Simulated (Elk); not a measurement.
# CdF2: what the settings do to the optical spectrum, part 2 of 2

How far do the settings move the optical read-outs of CdF2?

Elk 11.2.3 (patched build); DFT, LDA, all-electron APW+lo, Dirac cores, scalar-relativistic bands, independent-particle optical response without local fields.

So far. Step 8 (Ground state with TB-mBJ): With TB-mBJ the gap on the mesh is 6.90 eV, against 2.80 eV in the first ground state. Step 9 (Functional TB-mBJ): ε∞ goes from 2.90 to 1.90, at 6.8 times the base run's time with the bands' step included (this step alone took 1.2 s, against 1 s).

### 10. RPA with local fields, TB-mBJ

This step: DFT, mBJ, all-electron APW+lo, Dirac cores, scalar-relativistic bands, RPA, optical limit (Elk 11.2.3 (patched build)).

elk.in

```
tasks
  320

fxctype
  1

gmaxrf
  2.0

optcomp
  1 1

xctype
  100 208 12

metagga
  .true.

nempty
  9

lorbcnd
  .true.

rgkmax
  7.0

swidth
  0.0055124

wplot
  400 100 0
  0.0 0.58799

sppath
  './'

avec
  0.000000000000 5.090922179742 5.090922179742
  5.090922179742 0.000000000000 5.090922179742
  5.090922179742 5.090922179742 0.000000000000

atoms
  2
  'Cd.in'
  1
  0.000000000000 0.000000000000 0.000000000000   0.000 0.000 0.000
  'F.in'
  2
  0.750000000000 0.750000000000 0.750000000000   0.000 0.000 0.000
  0.250000000000 0.250000000000 0.250000000000   0.000 0.000 0.000

ngridk
  8 8 8
```

The run is started by

```console
$ OMP_NUM_THREADS=4 elk
```

Numbers of over 12 decimals in the logs are rounded to 6 here.

What it wrote:

```text
┌─────────────────────────────────┐
│ Elk code version 11.2.3 started │
└─────────────────────────────────┘

Info(readinput): parameters set by metagga option
 lmaxi : 2
 gmaxvr :    16.00000000
 nrmtscf :    3.000000000
 msmgmt : 4
 epspot :    1000000.000
 epsengy :   0.1000000000E-05
 rminall :   0.1000000000E-04

┌────────────────────┐
│ Current task : 320 │
└────────────────────┘
Info(checkmt): changed muffin-tin radius of species 1 (Cd) from   2.6000 to   2.4637
Info(checkmt): changed muffin-tin radius of species 2 (F) from   2.0000 to   1.8952

Info(tddftlr):
 Dielectric tensor written to EPSILON_TDDFT_ij.OUT
 Inverse written to EPSINV_TDDFT_ij.OUT
 Macroscopic part written to EPSM_TDDFT_ij.OUT
 for components
  i = 1, j = 1

 Faraday angle parameters Δδ and Δβ written to FARADAY.OUT
 MOKE Kerr angle written to KERR_TDDFT.OUT
 Magnetic linear dichroism (MLD) spectrum written to MLD.OUT

 Note that the q-vector is zero and therefore the head of the
 tensor is a 3 × 3 matrix and the wings are 3 × ngrf matrices

┌──────────────────┐
│ Elk code stopped │
└──────────────────┘
```

Elapsed: 2.5 min, on 4 threads of Arm Neoverse V1, shared host; peak memory 0.13 GiB.

Numbers from this step:

```
electronic dielectric constant ε∞, mean over x, y and z (by symmetry where fewer were run) : 1.846
```

TB-mBJ gaps from this build of Elk lie 0.1 to 0.25 eV off published all-electron values in test cases.

The runs together. The Im ε by photon energy; read off at these points:

| photon energy (eV) | functional TB-mBJ | RPA with local fields, TB-mBJ |
| --- | --- | --- |
| 0.0 | 0 | - |
| 1.0 | 0.00114 | 0.00110 |
| 2.0 | 0.00240 | 0.00232 |
| 3.0 | 0.00391 | 0.00379 |
| 4.0 | 0.00595 | 0.00578 |
| 5.0 | 0.00909 | 0.00888 |
| 6.0 | 0.0151 | 0.0149 |
| 7.0 | 0.0347 | 0.0345 |
| 8.0 | 0.254 | 0.255 |
| 8.6 | 0.607 | 0.611 |
| 9.0 | 0.525 | 0.529 |
| 9.5 | 0.922 | 0.929 |
| 10.0 | 0.683 | 0.690 |
| 10.6 | 0.815 | 0.821 |
| 11.0 | 0.696 | 0.694 |
| 11.6 | 0.810 | 0.807 |
| 12.0 | 0.716 | 0.721 |
| 13.0 | 0.577 | 0.607 |
| 14.0 | 1.24 | 1.20 |
| 15.0 | 0.828 | 0.792 |

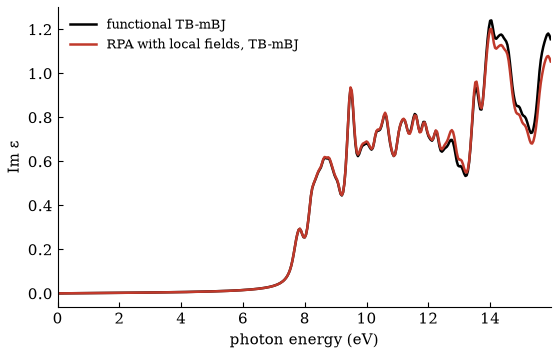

Im ε, plotted against photon energy.

Against “functional TB-mBJ”: ε∞ goes from 1.90 to 1.85, at 3.4 times that run's time with the bands' step included (this step alone took 2.5 min, against 1.2 s).

### 11. Bootstrap kernel, TB-mBJ

This step: DFT, mBJ, all-electron APW+lo, Dirac cores, scalar-relativistic bands, linear-response TDDFT with the bootstrap kernel, optical limit (Elk 11.2.3 (patched build)).

elk.in: that of step 10 with these lines changed.

```diff
@@ -4,3 +4,3 @@
 fxctype
-  1
+  210
```

The run is started by

```console
$ OMP_NUM_THREADS=4 elk
```

What it wrote:

```text
┌─────────────────────────────────┐
│ Elk code version 11.2.3 started │
└─────────────────────────────────┘

Info(readinput): parameters set by metagga option
 lmaxi : 2
 gmaxvr :    16.00000000
 nrmtscf :    3.000000000
 msmgmt : 4
 epspot :    1000000.000
 epsengy :   0.1000000000E-05
 rminall :   0.1000000000E-04

┌────────────────────┐
│ Current task : 320 │
└────────────────────┘
Info(checkmt): changed muffin-tin radius of species 1 (Cd) from   2.6000 to   2.4637
Info(checkmt): changed muffin-tin radius of species 2 (F) from   2.0000 to   1.8952
[...]
Info(tddftlr): done 20 bootstrap iterations
 head of matrix v⁻¹⸍² f_xc v⁻¹⸍² :   0.3804323098
  multiplied by -4π gives α :   -4.780653399

Info(tddftlr):
 Dielectric tensor written to EPSILON_TDDFT_ij.OUT
 Inverse written to EPSINV_TDDFT_ij.OUT
 Macroscopic part written to EPSM_TDDFT_ij.OUT
 for components
  i = 1, j = 1

 Faraday angle parameters Δδ and Δβ written to FARADAY.OUT
 MOKE Kerr angle written to KERR_TDDFT.OUT
 Magnetic linear dichroism (MLD) spectrum written to MLD.OUT

 Note that the q-vector is zero and therefore the head of the
 tensor is a 3 × 3 matrix and the wings are 3 × ngrf matrices

┌──────────────────┐
│ Elk code stopped │
└──────────────────┘
```

Wall time 2.5 min (4 threads); peak memory 0.13 GiB.

Numbers from this step:

- electronic dielectric constant ε∞, mean over x, y and z (by symmetry where fewer were run): 2.355

TB-mBJ gaps from this build of Elk lie 0.1 to 0.25 eV off published all-electron values in test cases.

The Im ε has structure finer than the step of the table below, so its rows give means over 0.5 eV, whole bins alone (the curve runs from 0.0400 to 16.0 eV). Peaks (eV: height): RPA with local fields, TB-mBJ 8.64: 0.620, 9.48: 0.936, 10.60: 0.821, 11.56: 0.809, 14.04: 1.20; bootstrap kernel, TB-mBJ 8.20: 2.72, 9.36: 2.92, 13.44: 2.20, 13.84: 2.16, 15.60: 1.72.

The runs together. The Im ε by photon energy; means over each step:

```
photon energy (eV)  RPA with local fields, TB-mBJ  bootstrap kernel, TB-mBJ
               0.5                         5.5e-4                   0.00138
               1.0                        0.00110                   0.00280
               1.5                        0.00169                   0.00430
               2.0                        0.00232                   0.00596
               2.5                        0.00301                   0.00784
               3.0                        0.00379                    0.0100
               3.5                        0.00470                    0.0127
               4.0                        0.00579                    0.0160
               4.5                        0.00714                    0.0204
               5.0                        0.00891                    0.0265
               5.5                         0.0113                    0.0356
               6.0                         0.0150                    0.0506
               6.5                         0.0213                    0.0797
               7.0                         0.0358                     0.160
               7.5                          0.122                     0.763
               8.0                          0.316                      1.94
               8.5                          0.568                      2.36
               9.0                          0.530                      1.79
               9.5                          0.726                      2.15
              10.0                          0.673                      1.74
              10.5                          0.761                      1.71
              11.0                          0.709                      1.59
              11.5                          0.762                      1.52
              12.0                          0.734                      1.38
              12.5                          0.694                      1.32
              13.0                          0.629                      1.26
              13.5                          0.808                      1.90
              14.0                           1.10                      1.86
              14.5                           1.07                      1.35
              15.0                          0.791                      1.12
              15.5                          0.815                      1.48
```

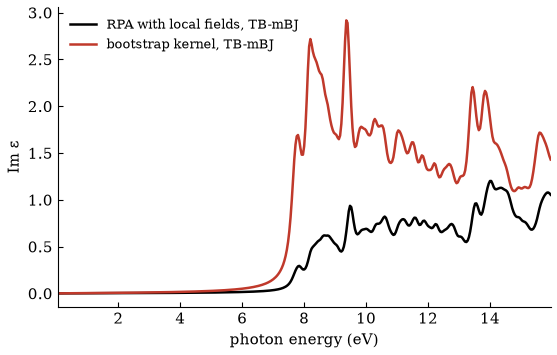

Im ε, plotted against photon energy.

Against “RPA with local fields, TB-mBJ”: ε∞ goes from 1.85 to 2.36, at about the same cost with the bands' step included (this step alone took 2.5 min, against 2.5 min).

### 12. Ground state with TB-mBJ and spin-orbit coupling

This step: DFT, mBJ, all-electron APW+lo, Dirac cores, scalar-relativistic bands with second-variational spin-orbit coupling, ground state (Elk 11.2.3 (patched build)).

elk.in: that of step 11 with these lines changed.

```diff
@@ -1,12 +1,4 @@
 tasks
-  320
-
-fxctype
-  210
-
-gmaxrf
-  2.0
-
-optcomp
-  1 1
+  1
+  120
 
@@ -27,8 +19,16 @@
 
+spinorb
+  .true.
+
+cmagz
+  .true.
+
 swidth
-  0.0055124
+  0.0018375
 
-wplot
-  400 100 0
-  0.0 0.58799
+maxscl
+  100
+
+epsengy
+  1e-05
```

The run is started by

```console
$ OMP_NUM_THREADS=4 elk
```

What it wrote:

```text
 in total energy (target)   :   0.5146998719E-03 (  0.1000000000E-04)

[... 1 loops left out ...]

┌─────────────────┐
│ Loop number : 4 │
└─────────────────┘

Energies :
 Fermi                       :     0.114082
 sum of occupied eigenvalues :     -3463.3028910238
 electron kinetic            :      6082.0053138783
 core electron kinetic       :      5850.0815481511
 Coulomb                     :     -11701.167607424
 Coulomb potential           :     -9306.9303352854
 nuclear-nuclear             :     -631.93619463685
[...]
error                       :   0.7042314167E-03

Moments :
 interstitial                :  -0.2712704403E-25
 muffin-tins
  species : 1 (Cd)
   atom 1                    :  -0.6002707748E-24
  species : 2 (F)
   atom 1                    :  -0.2803280618E-22
   atom 2                    :  -0.2803280618E-22
 total in muffin-tins        :  -0.5666588313E-22
 total moment                :  -0.5669301018E-22

Tran-Blaha '09 constant c :    1.531179052

┌──────────────────────────────┐
│ Self-consistent loop stopped │
└──────────────────────────────┘

Warning : core states of species 1 leak from the muffin-tin :   0.4206120978E-03

Wrote STATE.OUT
[key lines of the parts left out:]
total energy                :     -5619.1623096834
```

Wall time 49 s (4 threads); peak memory 0.61 GiB.

Numbers from this step:

- Fermi energy: 3.104 eV
- gap on the k-mesh: 6.898 eV
- direct gap on the mesh: 7.302 eV
- total moment: -5.67e-23 μB

With TB-mBJ and spin-orbit coupling the gap on the mesh is 6.90 eV, against 2.80 eV in the first ground state.

### 13. Spin-orbit coupling, TB-mBJ

Spin-orbit coupling splits p, d and f bands, most on heavy atoms, and doubles the states to solve for.

This step: DFT, mBJ, all-electron APW+lo, Dirac cores, scalar-relativistic bands with second-variational spin-orbit coupling, independent-particle optical response without local fields (Elk 11.2.3 (patched build)).

elk.in: that of step 12 with these lines changed.

```diff
@@ -1,4 +1,6 @@
 tasks
-  1
-  120
+  121
+
+optcomp
+  1 1
 
@@ -26,9 +28,7 @@
 swidth
-  0.0018375
+  0.0055124
 
-maxscl
-  100
-
-epsengy
-  1e-05
+wplot
+  400 100 0
+  0.0 0.58799
```

The run is started by

```console
$ OMP_NUM_THREADS=4 elk
```

What it wrote:

```text
┌─────────────────────────────────┐
│ Elk code version 11.2.3 started │
└─────────────────────────────────┘

Info(readinput): parameters set by metagga option
 lmaxi : 2
 gmaxvr :    16.00000000
 nrmtscf :    3.000000000
 msmgmt : 4
 epspot :    1000000.000
 epsengy :   0.1000000000E-05
 rminall :   0.1000000000E-04

┌────────────────────┐
│ Current task : 121 │
└────────────────────┘

Warning(chksvso): spin-orbit splittings by the second variation are low [figures from our tests cut]: local-orbitals by j (lorbdm 7 and 8, zora) mend levels alone
Info(checkmt): changed muffin-tin radius of species 1 (Cd) from   2.6000 to   2.4637
Info(checkmt): changed muffin-tin radius of species 2 (F) from   2.0000 to   1.8952

Warning(init1): few empty states an atom for a second variation :    9.000000000
 they are its basis, with spin, DFT+U, afieldc (12 by default), in Hartree-Fock and RDMFT; 30 and more for pressures

Info(dielectric):
 dielectric tensor written to EPSILON_ij.OUT
 optical conductivity written to SIGMA_ij.OUT
 for components
  i = 1, j = 1

┌──────────────────┐
│ Elk code stopped │
└──────────────────┘
```

Elapsed: 3.6 s, on 4 threads; peak memory 0.05 GiB.

Numbers from this step:

| Item | Value |
| --- | --- |
| electronic dielectric constant ε∞, mean over x, y and z (by symmetry where fewer were run) | 1.903 |

TB-mBJ gaps from this build of Elk lie 0.1 to 0.25 eV off published all-electron values in test cases.

The Im ε has structure finer than the step of the table below, so its rows give means over 0.5 eV, whole bins alone (the curve runs from 0 to 16.0 eV). Peaks (eV: height): functional TB-mBJ 8.64: 0.616, 9.48: 0.931, 10.60: 0.815, 11.56: 0.815, 14.04: 1.24; spin-orbit coupling, TB-mBJ 8.76: 0.607, 9.48: 0.916, 10.60: 0.810, 11.56: 0.809, 14.00: 1.24.

The runs together. The Im ε by photon energy; means over each step:

```csv
photon energy (eV),functional TB-mBJ,"spin-orbit coupling, TB-mBJ"
0.5,5.7e-4,5.7e-4
1.0,0.00114,0.00115
1.5,0.00175,0.00175
2.0,0.00240,0.00240
2.5,0.00311,0.00311
3.0,0.00392,0.00392
3.5,0.00485,0.00485
4.0,0.00596,0.00596
4.5,0.00733,0.00734
5.0,0.00912,0.00913
5.5,0.0116,0.0116
6.0,0.0152,0.0153
6.5,0.0215,0.0216
7.0,0.0360,0.0362
7.5,0.122,0.124
8.0,0.315,0.315
8.5,0.565,0.564
9.0,0.527,0.527
9.5,0.721,0.722
10.0,0.667,0.665
10.5,0.756,0.757
11.0,0.708,0.708
11.5,0.765,0.765
12.0,0.732,0.734
12.5,0.675,0.675
13.0,0.596,0.599
13.5,0.794,0.797
14.0,1.13,1.14
14.5,1.11,1.11
15.0,0.828,0.831
15.5,0.890,0.885
```

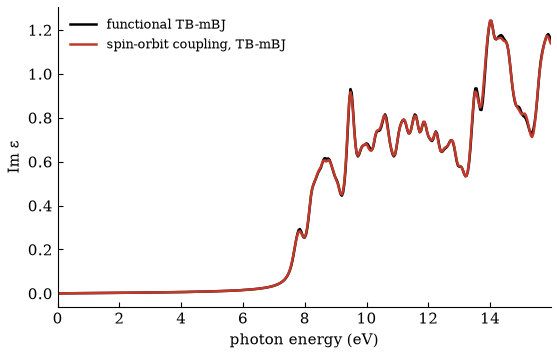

Im ε, plotted against photon energy.

Against “functional TB-mBJ”: ε∞ stays at 1.90, at about the same cost with the bands' step included (this step alone took 3.6 s, against 1.2 s).

### 14. Cost and result

Times include the step that made the bands; memory is that of the last step alone.

Times are for 4 threads of Arm Neoverse V1, shared host. The runs compared:

| no. | run | electronic dielectric constant ε∞, mean over x, y and z (by symmetry where fewer were run) | time | memory (GiB) |
| --- | --- | --- | --- | --- |
| 1 | independent particles | 2.902 | 8.8 s | 0.04 |
| 2 | RPA with local fields | 2.825 | 87 s | 0.07 |
| 3 | bootstrap kernel | 3.481 | 87 s | 0.07 |
| 4 | functional PBE | 2.764 | 10 s | 0.04 |
| 5 | functional TB-mBJ | 1.903 | 60 s | 0.05 |
| 6 | RPA with local fields, TB-mBJ | 1.846 | 3.4 min | 0.13 |
| 7 | bootstrap kernel, TB-mBJ | 2.355 | 3.5 min | 0.13 |
| 8 | spin-orbit coupling, TB-mBJ | 1.903 | 53 s | 0.05 |

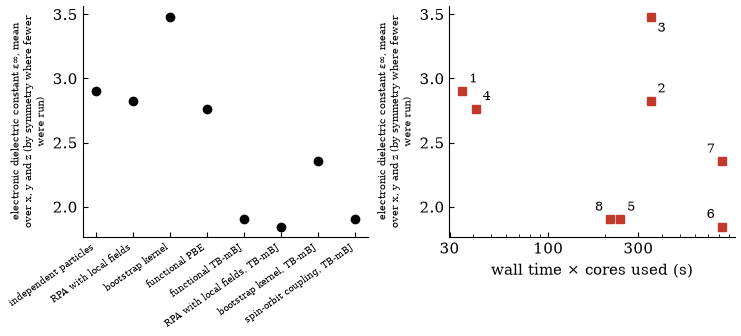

The series as plots; the last panel sets the first result against cost, with the runs numbered as in the table.

### 15. Results

- electronic dielectric constant ε∞, mean over x, y and z (by symmetry where fewer were run) (independent particles): 2.90

In words: ε∞ moves most in “RPA with local fields, TB-mBJ” (-36 %), “functional TB-mBJ” (-34 %) and “bootstrap kernel, local fields included” (+20 %). It changes by under 1 % in “spin-orbit coupling, TB-mBJ, against functional TB-mBJ”. On the mesh the gap is 2.80 eV and the least direct gap 3.27 eV, so on this mesh the band edges lie at different points. With PBE the gap on the mesh is 3.10 eV, against 2.80 eV in the first ground state. With TB-mBJ the gap on the mesh is 6.90 eV, against 2.80 eV in the first ground state. With TB-mBJ and spin-orbit coupling the gap on the mesh is 6.90 eV, against 2.80 eV in the first ground state. Across the runs of step 14 the electronic dielectric constant ε∞, mean over x, y and z (by symmetry where fewer were run) runs from 1.85 (RPA with local fields, TB-mBJ) to 3.48 (bootstrap kernel), while the wall time spans a factor of 24. In the base spectrum excitons and phonon-assisted transitions are missing, and so are local fields; LDA gaps are as a rule too small, which pulls the onset down and ε∞ up. Long-range and bootstrap kernels model the attraction of electron and hole only roughly. In the base run the sum runs over mesh points 0.25 Å⁻¹ apart with no interpolation, so peaks are partly noise of the mesh and static values carry its error.

[Machine, clock and banner lines and Python warnings are left out of the logs.]

[Logs are printed without paths, hosts, clocks, repeated set-up lines and the standing remarks that a program may print on its own settings, such as how far it seeks lower states.]

[Hosts, paths, dates, database ids (printed as entryN), source tags and the programs' standing remarks are cut or masked in the printed files.]
